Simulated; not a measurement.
**SiC (singlet): one geometry, many settings at distance Si1–C2 = 1.972 Å**

Aim: run SiC (singlet) at one geometry under a spread of methods and options, and see what each costs and gives.

Method: the settings change from run to run; program: unnamed code, Gaussian basis.

31 further runs of the same task are left out: 4 for a known fault of the program, 1 for a mislabelled method, 17 that didn't finish, 9 set aside as unsound or not needed.

### Step 1. What is computed

The geometry derives from a PBE0/def2-TZVP stationary point (not a proven minimum). One bond is set to the value named and the two fragments are kept rigid.

2 atoms, charge 0, spin multiplicity 1.

Atoms are counted from 1 here; the program's logs count them from 0.

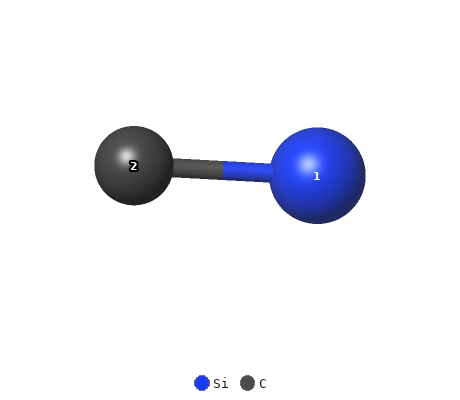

The structure; silicon blue, carbon dark grey; atoms are numbered from 1 in the order of the file.

### Step 2. NEVPT2(2,9)/cc-pVDZ

in.yaml reads:

```yaml
crystal:
  periodic: [false, false, false]
  atoms:
    - {symbol: Si, position_ang: [0.000000, 0.000000, 0.000000]}
    - {symbol: C, position_ang: [0.000000, 0.000000, 1.972000]}
basis:
  gaussian: {orbitals: cc-pVDZ, point_charges: [{charge: -1.00, position_ang: [4.026, 0.558, -0.941]}]}
correlation: {method: sc_nevpt2, electrons: valence, active_space: {window: {electrons: 2, orbitals: 9}}}
```

Command:

```bash
$ dft run in.yaml --threads 1 --pin off --events-out ev --progress --plain --max-ram 2393MiB
```

Output:

```text
Functional definition: HF
  name "HF"
  cite "Fock, Z. Phys. 61, 126 (1930) doi:10.1007/BF01340294"
  parent pbe
  exchange = exact_x
  correlation = 0
318 factors; integrals over basis functions are off by at most 9.2e-4 eV
mean field evaluation 1: about -8882.9810 eV, gradient 1.9e1 eV
mean field evaluation 2: about -8882.9829 eV, gradient 1.9e1 eV
mean field evaluation 4: about -8884.8178 eV, gradient 3.1e0 eV
mean field evaluation 8: about -8885.9656 eV, gradient 1.2e0 eV
mean field evaluation 16: about -8886.0636 eV, gradient 9.9e-6 eV
mean field evaluation 32: about -8883.7421 eV, gradient 1.8e0 eV
mean field -8886.06359365 eV, -326.5568138763 hartree, gradient 2.7e-6 eV, S^2 0.000000; 8 other end points of the search recorded, 0 dependent functions left out; unrestricted orbitals would lower it
reference -8886.06359365 eV, -326.5568138763 hartree; 10, 10 occupied and 22, 22 virtual orbitals, 318 factors
state -8887.24001868 eV, -326.6000466990 hartree
state -8887.24001868 eV, -326.6000466990 hartree; corrected -8890.87241317 eV, -326.7335347341 hartree
state -8887.23681852 eV, -326.5999290950 hartree
state -8887.23681852 eV, -326.5999290950 hartree; corrected -8890.87780595 eV, -326.7337329152 hartree
state -8887.23681852 eV, -326.5999290950 hartree; corrected -8890.87780595 eV, -326.7337329152 hartree
the orbitals are reached from a further start. From the first start the search ends at -8887.24001860 eV, -326.6000466960 hartree
WARN: the results are in doubt because another end's mean lies 0.003 eV lower, and its corrected mean 0.005 eV higher
Total energy: -8890.87780595 eV, -326.7337329152 hartree
In doubt: another end's mean lies 0.003 eV lower, and its corrected mean 0.005 eV higher
```

It took 3 s on 1 thread of Arm Neoverse V2, shared host.

From the report: 81 determinants; active occupations 1.49, 0.34, 0.14, 0.02, 0.00, 0.00, 0.00, 0.00, 0.00. Mind the lines of doubt at the end of the log.

### Step 3. CCSDT/cc-pVDZ

in.yaml reads:

```yaml
crystal:
  periodic: [false, false, false]
  atoms:
    - {symbol: Si, position_ang: [0.000000, 0.000000, 0.000000]}
    - {symbol: C, position_ang: [0.000000, 0.000000, 1.972000]}
basis:
  gaussian: {orbitals: cc-pVDZ}
magnetization: {spin_polarized: false}
hamiltonian: {xc: {name: PBE0}}
correlation: {method: ccsdt, electrons: outside_noble_gas}
scf: {lower_state_search: light}
output: {forces: true}
```

Launched as before.

Output (excerpt; [...] marks lines left out):

```text
Functional definition: PBE0
  name "PBE0"
  cite "Adamo & Barone, J. Chem. Phys. 110, 6158 (1999) doi:10.1063/1.478522"
  cite "Perdew, Burke & Ernzerhof, Phys. Rev. Lett. 77, 3865 (1996) doi:10.1103/PhysRevLett.77.3865"
  parent pbe
[...]
584 factors; integrals over basis functions are off by at most 1.1e-7 eV
[...]
mean field -8901.98856179 eV, -327.1420456614 hartree, gradient 1.1e-6 eV, S^2 0.000000; 2 other end points of the search recorded, 0 dependent functions left out; unrestricted orbitals would lower it
[...]
unrestricted determinant -8887.04611765 eV, -326.5929209675 hartree, S^2 1.7973
6 core orbitals not correlated: weight in the atoms' cores, before any rotation towards them, 1.000 or more for the frozen orbitals, at most 0.000 for the correlated occupied ones
reference -8885.36667231 eV, -326.5312024896 hartree; 4, 4 occupied and 22, 22 virtual orbitals, 584 factors
second order -5.08664427 eV of doubles, -0.15240800 eV of singles
cycle   1  -5.53097066 eV  change   -3.0e-1 eV  update   1.1e-1
[...]
cycle  39  -6.37257782 eV  change   -3.8e-7 eV  update   2.1e-7
[...]
Total energy: -8891.73925013 eV, -326.7653904051 hartree
Atom 0 at     0.000000     0.000000     0.000000 Å, force    -0.000000     0.000000     1.518890 eV/Å
Atom 1 at     0.000000     0.000000     1.972000 Å, force     0.000000     0.000000    -1.518890 eV/Å
Dipole moment:    -0.000000    -0.000000    -0.363231 e Å
```

Run time: 6.5 s. Hardware: 1 thread of Arm Neoverse V2, shared host.

From the report: correlation -6.3726 eV; T1 0.007; largest double amplitude 0.23. The orbitals are Kohn-Sham ones, so correlation energy and T1 don't compare with those on Hartree-Fock orbitals.

### Step 4. NEVPT2(8,7)/6-31G*

in.yaml reads:

```yaml
crystal:
  periodic: [false, false, false]
  atoms:
    - {symbol: Si, position_ang: [0.000000, 0.000000, 0.000000]}
    - {symbol: C, position_ang: [0.000000, 0.000000, 1.972000]}
basis:
  gaussian: {orbitals: "6-31G*"}
correlation: {method: sc_nevpt2, electrons: all, active_space: {window: {electrons: 8, orbitals: 7}}}
```

Same command.

Output (excerpt; [...] marks lines left out):

```text
Functional definition: HF
  name "HF"
  cite "Fock, Z. Phys. 61, 126 (1930) doi:10.1007/BF01340294"
  parent pbe
[...]
309 factors; integrals over basis functions are off by at most 1.3e-3 eV
[...]
mean field -8884.91722749 eV, -326.5146856972 hartree, gradient 1.8e-6 eV, S^2 0.000000; 10 other end points of the search recorded, 0 dependent functions left out; unrestricted orbitals would lower it
reference -8884.91722749 eV, -326.5146856972 hartree; 10, 10 occupied and 24, 24 virtual orbitals, 309 factors
state -8887.57827540 eV, -326.6124774039 hartree
state -8887.57827540 eV, -326.6124774039 hartree; corrected -8890.35403612 eV, -326.7144847291 hartree
state -8887.47734511 eV, -326.6087682843 hartree
state -8887.47734511 eV, -326.6087682843 hartree; corrected -8890.46847365 eV, -326.7186902306 hartree
state -8887.47734511 eV, -326.6087682843 hartree; corrected -8890.46847365 eV, -326.7186902306 hartree
the orbitals are reached from a further start. From the first start the search ends at -8887.57785487 eV, -326.6124619498 hartree
WARN: the results are in doubt because another end's mean lies 0.101 eV lower, and its corrected mean 0.114 eV higher
Total energy: -8890.46847365 eV, -326.7186902306 hartree
In doubt: another end's mean lies 0.101 eV lower, and its corrected mean 0.114 eV higher
```

Wall time 2 s (1 thread of Arm Neoverse V2, shared host).

From the report: 321 determinants; active occupations 1.99, 1.82, 1.74, 1.74, 0.24, 0.23, 0.23. Mind the lines of doubt at the end of the log.

### Step 5. CASSCF(4,6)/STO-3G

in.yaml reads:

```yaml
crystal:
  periodic: [false, false, false]
  atoms:
    - {symbol: Si, position_ang: [0.000000, 0.000000, 0.000000]}
    - {symbol: C, position_ang: [0.000000, 0.000000, 1.972000]}
basis:
  gaussian: {orbitals: STO-3G}
correlation: {active_space: {window: {electrons: 4, orbitals: 6}}}
output: {forces: true}
```

Launched as before.

Output (excerpt; [...] marks lines left out):

```text
Functional definition: HF
  name "HF"
  cite "Fock, Z. Phys. 61, 126 (1930) doi:10.1007/BF01340294"
  parent pbe
[...]
155 factors; integrals over basis functions are off by at most 2.8e-5 eV
[...]
mean field -8779.93662697 eV, -322.6567197863 hartree, gradient 3.4e-6 eV, S^2 0.000000; 7 other end points of the search recorded, 0 dependent functions left out
reference -8779.93662697 eV, -322.6567197863 hartree; 10, 10 occupied and 4, 4 virtual orbitals, 155 factors
state -8783.13929341 eV, -322.7744156071 hartree
[...]
Total energy: -8783.13929341 eV, -322.7744156071 hartree
Atom 0 at     0.000000     0.000000     0.000000 Å, force     0.000000    -0.000000     2.184343 eV/Å
Atom 1 at     0.000000     0.000000     1.972000 Å, force    -0.000000     0.000000    -2.184343 eV/Å
Dipole moment:    -0.000000    -0.000000    -0.304152 e Å
```

It took 0.21 s on 1 thread of Arm Neoverse V2, shared host.

From the report: 225 determinants; active occupations 1.94, 0.89, 0.89, 0.11, 0.11, 0.05.

### Step 6. CCSDT on RHF/cc-pVDZ

in.yaml reads:

```yaml
crystal:
  periodic: [false, false, false]
  atoms:
    - {symbol: Si, position_ang: [0.000000, 0.000000, 0.000000]}
    - {symbol: C, position_ang: [0.000000, 0.000000, 1.972000]}
basis:
  gaussian: {orbitals: cc-pVDZ, fitting: {mean_field: def2-universal-jkfit}}
magnetization: {spin_polarized: false}
correlation: {method: ccsdt, electrons: valence}
output: {forces: true}
```

The command is unchanged.

Output (excerpt; [...] marks lines left out):

```text
Functional definition: HF
  name "HF"
  cite "Fock, Z. Phys. 61, 126 (1930) doi:10.1007/BF01340294"
  parent pbe
[...]
203 factors; integrals over basis functions are off by at most 3.1e-2 eV
[...]
mean field -8885.60787136 eV, -326.5400663913 hartree, gradient 2.2e-6 eV, S^2 0.000000; 10 other end points of the search recorded, 0 dependent functions left out; unrestricted orbitals would lower it
[...]
determinant -8885.60787136 eV, -326.5400663913 hartree, with singles and doubles -8891.41643040 eV, -326.7535269988 hartree
determinant -8883.67031381 eV, -326.4688624645 hartree, with singles and doubles -8890.86334792 eV, -326.7332015924 hartree
[...]
unrestricted determinant -8887.04544327 eV, -326.5928961845 hartree, S^2 1.7973
6 core orbitals not correlated: weight in the atoms' cores, before any rotation towards them, 1.000 or more for the frozen orbitals, at most 0.000 for the correlated occupied ones
reference -8885.60787136 eV, -326.5400663913 hartree; 4, 4 occupied and 22, 22 virtual orbitals, 203 factors
second order -4.76247708 eV of doubles, -0.00000000 eV of singles
cycle   1  -5.32731784 eV  change   -5.6e-1 eV  update   1.1e-1
[...]
cycle  43  -6.17864102 eV  change    1.8e-7 eV  update   2.0e-7
[...]
Total energy: -8891.78651238 eV, -326.7671272607 hartree
Atom 0 at     0.000000     0.000000     0.000000 Å, force    -0.000000    -0.000000     1.517500 eV/Å
Atom 1 at     0.000000     0.000000     1.972000 Å, force     0.000000     0.000000    -1.517500 eV/Å
Dipole moment:    -0.000000     0.000000    -0.362059 e Å
```

Wall time 6 s (1 thread of Arm Neoverse V2, shared host).

From the report: correlation -6.1786 eV; T1 0.022; largest double amplitude 0.23.

### Step 7. HF/pcseg-2

in.yaml reads:

```yaml
crystal:
  periodic: [false, false, false]
  atoms:
    - {symbol: Si, position_ang: [0.000000, 0.000000, 0.000000]}
    - {symbol: C, position_ang: [0.000000, 0.000000, 1.972000]}
basis:
  gaussian: {orbitals: pcseg-2}
magnetization: {spin_polarized: false}
hamiltonian: {xc: hf}
accuracy: high
output: {orbitals: {seedname: orbitals}}
```

The command is unchanged.

Output:

```text
Functional definition: HF
  name "HF"
  cite "Fock, Z. Phys. 61, 126 (1930) doi:10.1007/BF01340294"
  parent pbe
  exchange = exact_x
  correlation = 0
910 factors; integrals over basis functions are off by at most 3.7e-9 eV
mean field evaluation 1: about -8882.1294 eV, gradient 2.0e1 eV
mean field evaluation 2: about -8882.1343 eV, gradient 2.0e1 eV
mean field evaluation 4: about -8883.7580 eV, gradient 2.4e0 eV
mean field evaluation 8: about -8883.8417 eV, gradient 1.8e-1 eV
mean field evaluation 16: about -8883.8421 eV, gradient 1.7e-3 eV
mean field evaluation 32: about -8884.0220 eV, gradient 1.6e0 eV
mean field evaluation 64: about -8883.8217 eV, gradient 6.6e-1 eV
mean field -8885.78128428 eV, -326.5464391986 hartree, gradient 2.7e-8 eV, S^2 0.000000; 2 other end points of the search recorded, 0 dependent functions left out
reference -8885.78128428 eV, -326.5464391986 hartree; 10, 10 occupied and 54, 54 virtual orbitals, 910 factors
Total energy: -8885.78128428 eV, -326.5464391986 hartree
```

Run time: 0.93 s. Hardware: 1 thread of Arm Neoverse V2, shared host.

### Step 8. CCSDT(Q)/cc-pVDZ

in.yaml reads:

```yaml
crystal:
  periodic: [false, false, false]
  atoms:
    - {symbol: Si, position_ang: [0.000000, 0.000000, 0.000000]}
    - {symbol: C, position_ang: [0.000000, 0.000000, 1.972000]}
basis:
  gaussian: {orbitals: cc-pVDZ}
magnetization: {spin_polarized: false}
hamiltonian: {xc: {name: r2SCAN}}
correlation: {method: ccsdt_q, electrons: outside_noble_gas}
```

Launched as before.

Output (excerpt; [...] marks lines left out):

```text
Functional definition: r2SCAN
  name "r2SCAN"
  cite "Furness, Kaplan, Ning, Perdew & Sun, J. Phys. Chem. Lett. 11, 8208 (2020) doi:10.1021/acs.jpclett.0c02405"
  cite "Furness, Kaplan, Ning, Perdew & Sun, J. Phys. Chem. Lett. 11, 9248 (2020) doi:10.1021/acs.jpclett.0c03077"
  parent r2scan
[...]
584 factors; integrals over basis functions are off by at most 1.1e-7 eV
[...]
mean field -8905.13379435 eV, -327.2576308261 hartree, gradient 1.7e-6 eV, S^2 0.000000; 10 other end points of the search recorded, 0 dependent functions left out; unrestricted orbitals would lower it
unrestricted determinant -8887.04611767 eV, -326.5929209683 hartree, S^2 1.7973
6 core orbitals not correlated: weight in the atoms' cores, before any rotation towards them, 1.000 or more for the frozen orbitals, at most 0.000 for the correlated occupied ones
reference -8885.31676091 eV, -326.5293682795 hartree; 4, 4 occupied and 22, 22 virtual orbitals, 584 factors
second order -5.13367714 eV of doubles, -0.18677902 eV of singles
cycle   1  -5.56980658 eV  change   -2.5e-1 eV  update   1.1e-1
[...]
cycle  39  -6.42062420 eV  change   -1.7e-7 eV  update   2.3e-7
perturbative correction -0.06692610 eV, -0.0024594887 hartree
Total energy: -8891.80431121 eV, -326.7677813556 hartree
```

Run time: 5.5 s. Hardware: 1 thread of Arm Neoverse V2, shared host.

From the report: correlation -6.4876 eV; T1 0.009; largest double amplitude 0.23. The orbitals are Kohn-Sham ones, so correlation energy and T1 don't compare with those on Hartree-Fock orbitals.

### Step 9. CCSDT(Q) on UHF/cc-pVDZ

in.yaml reads:

```yaml
crystal:
  periodic: [false, false, false]
  atoms:
    - {symbol: Si, position_ang: [0.000000, 0.000000, 0.000000]}
    - {symbol: C, position_ang: [0.000000, 0.000000, 1.972000]}
basis:
  gaussian: {orbitals: cc-pVDZ}
magnetization: {spin_polarized: true, initial_magnetization: 0}
hamiltonian: {pseudopotentials: {relativity: scalar}}
correlation: {method: ccsdt_q, electrons: outside_noble_gas, diis_vectors: 2}
accuracy: high
```

Same command.

Output (excerpt; [...] marks lines left out):

```text
Functional definition: HF
  name "HF"
  cite "Fock, Z. Phys. 61, 126 (1930) doi:10.1007/BF01340294"
  parent pbe
[...]
610 factors; integrals over basis functions are off by at most 3.6e-9 eV
[...]
mean field -8902.20656213 eV, -327.1500570258 hartree, gradient 3.0e-8 eV, S^2 1.795452; 36 other end points of the search recorded, 0 dependent functions left out
determinant -8902.20656213 eV, -327.1500570258 hartree, with singles and doubles -8906.90659393 eV, -327.3227800089 hartree
determinant -8902.04346950 eV, -327.1440634823 hartree, with singles and doubles -8906.91761252 eV, -327.3231849346 hartree
determinant -8901.98974095 eV, -327.1420889947 hartree, with singles and doubles -8906.90654107 eV, -327.3227780663 hartree
determinant -8901.90730322 eV, -327.1390594637 hartree, with singles and doubles -8906.87798451 eV, -327.3217286322 hartree
[...]
determinant -8901.69179296 eV, -327.1311396080 hartree, with singles and doubles -8906.98900257 eV, -327.3258084705 hartree
determinant -8901.26838279 eV, -327.1155795712 hartree, with singles and doubles -8906.98433885 eV, -327.3256370819 hartree
[...]
6 core orbitals not correlated: weight in the atoms' cores, before any rotation towards them, 1.000 or more for the frozen orbitals, at most 0.000 for the correlated occupied ones
reference -8901.26838280 eV, -327.1155795713 hartree; 4, 4 occupied and 22, 22 virtual orbitals, 610 factors
second order -4.70999048 eV of doubles, -0.00000000 eV of singles
cycle   1  -5.10573666 eV  change   -4.0e-1 eV  update   1.4e-1
[...]
cycle 168  -6.42138829 eV  change  -4.8e-10 eV  update  2.0e-10
perturbative correction -0.16519620 eV, -0.0060708486 hartree
WARN: the results are in doubt because among natural orbitals full CI differs from the method by +1.047 eV
Total energy: -8907.85496729 eV, -327.3576320870 hartree
Relativity: scalar
In doubt: among natural orbitals full CI differs from the method by +1.047 eV
```

Wall time 29 s (1 thread of Arm Neoverse V2, shared host).

From the report: ⟨S²⟩ of the determinant 1.044 (pure singlet: 0.00); correlation -6.5866 eV; T1 0.046; largest double amplitude 0.51. The determinant is far from a pure spin state, so its energy mixes those of several spin states (harmless only where they are near-degenerate, as at dissociation). Mind the lines of doubt at the end of the log.

### Step 10. MP2 on UHF/cc-pVDZ

in.yaml, as its differences from that of step 9:

```diff
@@ -9,3 +9,2 @@
 hamiltonian: {pseudopotentials: {relativity: scalar}}
-correlation: {method: ccsdt_q, electrons: outside_noble_gas, diis_vectors: 2}
-accuracy: high
+correlation: {method: mp2, electrons: valence}
```

Same command.

Output (excerpt; [...] marks lines left out):

```text
Functional definition: HF
  name "HF"
  cite "Fock, Z. Phys. 61, 126 (1930) doi:10.1007/BF01340294"
  parent pbe
[...]
318 factors; integrals over basis functions are off by at most 9.2e-4 eV
[...]
mean field -8902.20653269 eV, -327.1500559441 hartree, gradient 5.2e-6 eV, S^2 1.795450; 26 other end points of the search recorded, 0 dependent functions left out
6 core orbitals not correlated: weight in the atoms' cores, before any rotation towards them, 1.000 or more for the frozen orbitals, at most 0.000 for the correlated occupied ones
reference -8902.20653269 eV, -327.1500559441 hartree; 4, 4 occupied and 22, 22 virtual orbitals, 318 factors
second order -3.24847113 eV of doubles, -0.00000000 eV of singles
Total energy: -8905.45500382 eV, -327.2694350563 hartree
Relativity: scalar
```

Run time: 1.7 s. Hardware: 1 thread of Arm Neoverse V2, shared host.

From the report: ⟨S²⟩ of the determinant 1.795 (pure singlet: 0.00). The determinant is far from a pure spin state, so its energy mixes those of several spin states (harmless only where they are near-degenerate, as at dissociation).

### Step 11. The runs in one table

 † marks a result that the program doubts.

```csv
level,correlated,functions,energy (eV),time
"NEVPT2(2,9)/cc-pVDZ (beside a point charge) †",valence,32,-8890.8778,3 s
CCSDT/cc-pVDZ (on PBE0 orbitals),outside noble gas,32,-8891.7393,6.5 s
"NEVPT2(8,7)/6-31G* †",all,34,-8890.4685,2 s
"CASSCF(4,6)/STO-3G",,14,-8783.1393,0.21 s
CCSDT on RHF/cc-pVDZ,valence,32,-8891.7865,6 s
HF/pcseg-2,,64,-8885.7813,0.93 s
CCSDT(Q)/cc-pVDZ (on r2SCAN orbitals),outside noble gas,32,-8891.8043,5.5 s
CCSDT(Q) on UHF/cc-pVDZ (relativity set) †,outside noble gas,32,-8907.8550,29 s
MP2 on UHF/cc-pVDZ (relativity set),valence,32,-8905.4550,1.7 s
```

### Step 12. Outcome

| quantity | value |
| --- | --- |
| runs | 9 |
| quickest | CASSCF(4,6)/STO-3G, 0.21 s |
| slowest | CCSDT(Q) on UHF/cc-pVDZ (relativity set) †, 29 s |

**Reading.** Total energies in different bases, with other cores or another treatment of relativity can't be set against each other. CCSDT(Q) on UHF/cc-pVDZ (relativity set) † took 138 times as long as CASSCF(4,6)/STO-3G; the jobs differ in more than the method.
